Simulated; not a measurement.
# C₅H₅−: one molecule under many settings, part 2 of 2

Gaussian basis; the settings change from run to run.

## 7. wB97X-V/def2-TZVPD

Options: unrestricted orbitals, atoms shaken by 0.03 Å, density fitting with cc-pVTZ-jkfit.

The input, in.yaml:

```yaml
crystal:
  periodic: [false, false, false]
  atoms:
    - {symbol: C, position_ang: [-0.075327, 0.467010, -1.067184]}
    - {symbol: C, position_ang: [-0.141639, -0.883234, -0.842970]}
    - {symbol: C, position_ang: [0.035216, -1.034691, 0.548923]}
    - {symbol: C, position_ang: [0.180375, 0.224903, 1.192911]}
    - {symbol: C, position_ang: [0.126278, 1.228554, 0.119208]}
    - {symbol: H, position_ang: [-0.091123, 0.940235, -2.037196]}
    - {symbol: H, position_ang: [-0.299612, -1.701484, -1.485958]}
    - {symbol: H, position_ang: [-0.024481, -1.960828, 1.123551]}
    - {symbol: H, position_ang: [0.284893, 0.448624, 2.197708]}
    - {symbol: H, position_ang: [0.199722, 2.211866, 0.246914]}
basis:
  gaussian: {orbitals: def2-TZVPD, fitting: {mean_field: cc-pVTZ-jkfit}}
total_charge: -1
magnetization: {spin_polarized: true, initial_magnetization: 0}
hamiltonian: {xc: {name: wB97X-V}}
output: {forces: true}
```

Run with:

```sh
dft run in.yaml --threads 2 --pin off --events-out ev --progress --plain --max-ram 32768MiB --backend cpu
```

Output, cut to the lines that bear on the results:

```text
Functional definition: wB97X-V
  name "wB97X-V"
  cite "Mardirossian & Head-Gordon, Phys. Chem. Chem. Phys. 16, 9904 (2014) doi:10.1039/C3CP54374A"
  cite "Becke, J. Chem. Phys. 107, 8554 (1997) doi:10.1063/1.475007"
  cite "Vydrov & Van Voorhis, J. Chem. Phys. 133, 244103 (2010) doi:10.1063/1.3521275"
[...]
      + integral(e_c_pw_opposite_spin*poly(b97_u_opposite, cos0, cos1)) + vv10(b, c)
545 factors; integrals over basis functions are off by at most 3.5e-1 eV
545 factors; integrals over basis functions are off by at most 6.1e-5 eV
[...]
mean field -5265.90147165 eV, -193.5183097270 hartree, gradient 3.9e-5 eV, S^2 0.000000; 0 other end points of the search recorded, 0 dependent functions left out
[...]
reference -5265.90146938 eV, -193.5183096435 hartree; 18, 18 occupied and 212, 212 virtual orbitals, 545 factors
Total energy: -5265.90146938 eV, -193.5183096435 hartree
Atom 0 at    -0.075327     0.467010    -1.067184 Å, force     0.245466     2.586237    -0.750803 eV/Å
Atom 1 at    -0.141639    -0.883234    -0.842970 Å, force     0.341547    -0.172549     2.171651 eV/Å
Atom 2 at     0.035216    -1.034691     0.548923 Å, force    -0.143775    -0.001745     1.565455 eV/Å
Atom 3 at     0.180375     0.224903     1.192911 Å, force    -0.324692     0.489029    -4.198841 eV/Å
Atom 4 at     0.126278     1.228554     0.119208 Å, force    -0.413794    -6.466188     0.662979 eV/Å
Atom 5 at    -0.091123     0.940235    -2.037196 Å, force    -0.160753     0.099624    -0.477908 eV/Å
Atom 6 at    -0.299612    -1.701484    -1.485958 Å, force    -0.150273    -0.707196    -1.081751 eV/Å
Atom 7 at    -0.024481    -1.960828     1.123551 Å, force     0.054230    -0.128168    -0.221216 eV/Å
Atom 8 at     0.284893     0.448624     2.197708 Å, force     0.237357     0.174909     2.074120 eV/Å
Atom 9 at     0.199722     2.211866     0.246914 Å, force     0.314688     4.126048     0.256314 eV/Å
Dipole moment:    -0.018501    -0.004883    -0.013251 e Å
```

Run time: 21 s. Hardware: 2 threads, shared host; peak memory 0.8 GiB.

Largest force 6.513 eV/Å, ⟨S²⟩ 0.000.

## 8. CAM-B3LYP/cc-pVTZ

This run has finite nuclei, relativity set to scalar, the search for lower states set to off.

The input, in.yaml:

```yaml
crystal:
  periodic: [false, false, false]
  atoms:
    - {symbol: C, position_ang: [-0.093534, 0.500195, -1.083874]}
    - {symbol: C, position_ang: [-0.154899, -0.877159, -0.800190]}
    - {symbol: C, position_ang: [-0.002210, -1.042315, 0.589327]}
    - {symbol: C, position_ang: [0.153542, 0.232978, 1.164403]}
    - {symbol: C, position_ang: [0.097090, 1.186305, 0.130319]}
    - {symbol: H, position_ang: [-0.178352, 0.953677, -2.066675]}
    - {symbol: H, position_ang: [-0.295329, -1.672479, -1.525780]}
    - {symbol: H, position_ang: [-0.004231, -1.987377, 1.123729]}
    - {symbol: H, position_ang: [0.292798, 0.444238, 2.220203]}
    - {symbol: H, position_ang: [0.185123, 2.261948, 0.248536]}
basis:
  gaussian: {orbitals: cc-pVTZ, nuclear_model: gaussian}
total_charge: -1
hamiltonian: {xc: {name: CAM-B3LYP}, pseudopotentials: {relativity: scalar}}
scf: {lower_state_search: off}
```

Same command.

Output, cut to the lines that bear on the results:

```text
Functional definition: CAM-B3LYP
  name "CAM-B3LYP"
  cite "Yanai, Tew & Handy, Chem. Phys. Lett. 393, 51 (2004) doi:10.1016/j.cplett.2004.06.011"
  cite "Iikura, Tsuneda, Yanai & Hirao, J. Chem. Phys. 115, 3540 (2001) doi:10.1063/1.1383587"
  cite "Becke, Phys. Rev. A 38, 3098 (1988) doi:10.1103/PhysRevA.38.3098"
  cite "Lee, Yang & Parr, Phys. Rev. B 37, 785 (1988) doi:10.1103/PhysRevB.37.785"
  cite "Vosko, Wilk & Nusair, Can. J. Phys. 58, 1200 (1980) doi:10.1139/p80-159"
[...]
  # Exact exchange under (alpha + beta erf(omega r))/r, Becke's under what is left of 1/r.
[...]
1120 factors; their error is unknown
299 factors; integrals over basis functions are off by at most 1.2e-5 eV
[...]
mean field -5266.56147690 eV, -193.5425644725 hartree, gradient 3.9e-6 eV, S^2 0.000000; 0 other end points of the search recorded, 0 dependent functions left out
reference -5266.56161040 eV, -193.5425693785 hartree; 18, 18 occupied and 202, 202 virtual orbitals, 1120 factors
Total energy: -5266.56161040 eV, -193.5425693785 hartree
Relativity: scalar
Checks for a lower state left out: stability, starts, cluster_reference, orbital_swaps, neighbouring_geometries, increment
```

Run time: 3.1 s. Hardware: 2 threads, shared host.

## 9. B3LYP/def2-TZVPD

Options: D4 dispersion, high accuracy.

in.yaml, as its differences from that of step 8:

```diff
@@ -14,5 +14,6 @@
 basis:
-  gaussian: {orbitals: cc-pVTZ, nuclear_model: gaussian}
+  gaussian: {orbitals: def2-TZVPD}
 total_charge: -1
-hamiltonian: {xc: {name: CAM-B3LYP}, pseudopotentials: {relativity: scalar}}
-scf: {lower_state_search: off}
+hamiltonian: {xc: {name: B3LYP}, dispersion: d4}
+accuracy: high
+output: {forces: true}
```

Launched as before.

Output, cut to the lines that bear on the results:

```text
Functional definition: B3LYP
  name "B3LYP"
  cite "Stephens, Devlin, Chabalowski & Frisch, J. Phys. Chem. 98, 11623 (1994) doi:10.1021/j100096a001"
  cite "Becke, Phys. Rev. A 38, 3098 (1988) doi:10.1103/PhysRevA.38.3098"
  cite "Lee, Yang & Parr, Phys. Rev. B 37, 785 (1988) doi:10.1103/PhysRevB.37.785"
  cite "Vosko, Wilk & Nusair, Can. J. Phys. 58, 1200 (1980) doi:10.1139/p80-159"
[...]
3785 factors; integrals over basis functions are off by at most 3.7e-9 eV
[...]
mean field -5268.16648158 eV, -193.6015473065 hartree, gradient 8.5e-8 eV, S^2 0.000000; 0 other end points of the search recorded, 0 dependent functions left out
[...]
reference -5268.16652459 eV, -193.6015488872 hartree; 18, 18 occupied and 212, 212 virtual orbitals, 3785 factors
Total energy: -5268.57643144 eV, -193.6166126860 hartree
Atom 0 at    -0.093534     0.500195    -1.083874 Å, force    -0.018966     0.101194    -0.219624 eV/Å
Atom 1 at    -0.154899    -0.877159    -0.800190 Å, force    -0.031440    -0.177815    -0.162255 eV/Å
Atom 2 at    -0.002210    -1.042315     0.589327 Å, force    -0.000361    -0.210906     0.119432 eV/Å
Atom 3 at     0.153542     0.232978     1.164403 Å, force     0.031082     0.047364     0.236028 eV/Å
Atom 4 at     0.097090     1.186305     0.130319 Å, force     0.019724     0.240213     0.026520 eV/Å
Atom 5 at    -0.178352     0.953677    -2.066675 Å, force     0.003582    -0.018754     0.041203 eV/Å
Atom 6 at    -0.295329    -1.672479    -1.525780 Å, force     0.005814     0.033117     0.030430 eV/Å
Atom 7 at    -0.004231    -1.987377     1.123729 Å, force     0.000130     0.039352    -0.022510 eV/Å
Atom 8 at     0.292798     0.444238     2.220203 Å, force    -0.005900    -0.008864    -0.044095 eV/Å
Atom 9 at     0.185123     2.261948     0.248536 Å, force    -0.003665    -0.044901    -0.005130 eV/Å
Dipole moment:     0.000004    -0.000001     0.000002 e Å
```

Run time: 32 s. Hardware: 2 threads, shared host; peak memory 1.5 GiB.

Largest force 0.243 eV/Å.

## 10. SVWN5/6-31G

Options: a grid of angular degree 11.

in.yaml, as its differences from that of step 9:

```diff
@@ -14,6 +14,5 @@
 basis:
-  gaussian: {orbitals: def2-TZVPD}
+  gaussian: {orbitals: 6-31G, final_grid: {core_spheres: 5, valence_spheres: 4, degree: 11}}
 total_charge: -1
-hamiltonian: {xc: {name: B3LYP}, dispersion: d4}
-accuracy: high
+hamiltonian: {xc: {name: SVWN5}}
 output: {forces: true}
```

Same command.

Output, cut to the lines that bear on the results:

```text
Functional definition: SVWN5
  name "SVWN5"
  cite "Dirac, Proc. Camb. Phil. Soc. 26, 376 (1930) doi:10.1017/S0305004100016108"
  cite "Slater, Phys. Rev. 81, 385 (1951) doi:10.1103/PhysRev.81.385"
  cite "Vosko, Wilk & Nusair, Can. J. Phys. 58, 1200 (1980) doi:10.1139/p80-159"
[...]
795 factors; integrals over basis functions are off by at most 2.4e-4 eV
[...]
mean field -5215.36532057 eV, -191.6611404292 hartree, gradient 4.1e-5 eV, S^2 0.000000; 0 other end points of the search recorded, 0 dependent functions left out
[...]
reference -5215.36533410 eV, -191.6611409267 hartree; 18, 18 occupied and 37, 37 virtual orbitals, 795 factors
Total energy: -5215.36533410 eV, -191.6611409267 hartree
Atom 0 at    -0.093534     0.500195    -1.083874 Å, force     0.013958    -0.074855     0.161862 eV/Å
Atom 1 at    -0.154899    -0.877159    -0.800190 Å, force    -0.015255    -0.098274    -0.071418 eV/Å
Atom 2 at    -0.002210    -1.042315     0.589327 Å, force     0.000013     0.087872    -0.051918 eV/Å
Atom 3 at     0.153542     0.232978     1.164403 Å, force    -0.013018    -0.017614    -0.099312 eV/Å
Atom 4 at     0.097090     1.186305     0.130319 Å, force     0.011375     0.118718     0.026552 eV/Å
Atom 5 at    -0.178352     0.953677    -2.066675 Å, force    -0.038721     0.207447    -0.448976 eV/Å
Atom 6 at    -0.295329    -1.672479    -1.525780 Å, force    -0.051740    -0.274991    -0.277292 eV/Å
Atom 7 at    -0.004231    -1.987377     1.123729 Å, force     0.006462    -0.378263     0.274733 eV/Å
Atom 8 at     0.292798     0.444238     2.220203 Å, force     0.057140     0.037808     0.462531 eV/Å
Atom 9 at     0.185123     2.261948     0.248536 Å, force     0.029786     0.392152     0.023237 eV/Å
Dipole moment:    -0.000112     0.000610    -0.001323 e Å
```

Run time: 1.1 s. Hardware: 2 threads, shared host.

Largest force 0.496 eV/Å.

## 11. All runs side by side

```
               level  charge  multiplicity               geometry  functions  energy (eV)   time
rPW86-PBE/def2-TZVPD      -1             1                 scaled        230    -5273.701   12 s
     r2SCAN50/STO-3G      -1             1                 shaken         30    -5194.732  1.2 s
 wB97X-V/def2-mTZVPP      -1             3                relaxed        120    -5260.751   66 s
       BHLYP/cc-pVDZ      -2             2  relaxed, point charge         95    -5257.153   15 s
   LC-wPBE/6-31++G**      -1             3                 shaken        125    -5259.464   57 s
  wB97X-V/def2-TZVPD      -1             1                 shaken        230    -5265.901   21 s
   CAM-B3LYP/cc-pVTZ      -1             1                relaxed        220    -5266.562  3.1 s
    B3LYP/def2-TZVPD      -1             1                relaxed        230    -5268.576   32 s
         SVWN5/6-31G      -1             1                relaxed         55    -5215.365  1.1 s
```

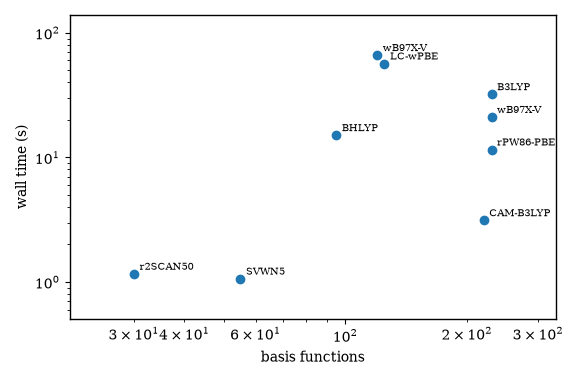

Wall time against the number of basis functions (shared host).

## 12. What came out

This closing draws on all 2 parts.

| quantity | value |
| --- | --- |
| runs | 9 |
| quickest | SVWN5/6-31G, 1.1 s |
| slowest | wB97X-V/def2-mTZVPP, 66 s |
| spread of total energies, same state and geometry | 53.2 eV |

In words: wB97X-V/def2-mTZVPP took 62 times as long as SVWN5/6-31G. The jobs differ in tasks and options as well as level. Total energies at one charge and spin differ by 53 eV between levels, so only differences within one level mean anything. At the PBE0-D4/def2-TZVPD geometry and in the same state, runs without warnings or point charges leave forces up to 0.50 eV/Å (SVWN5/6-31G), against 6.5 eV/Å where the atoms were moved.
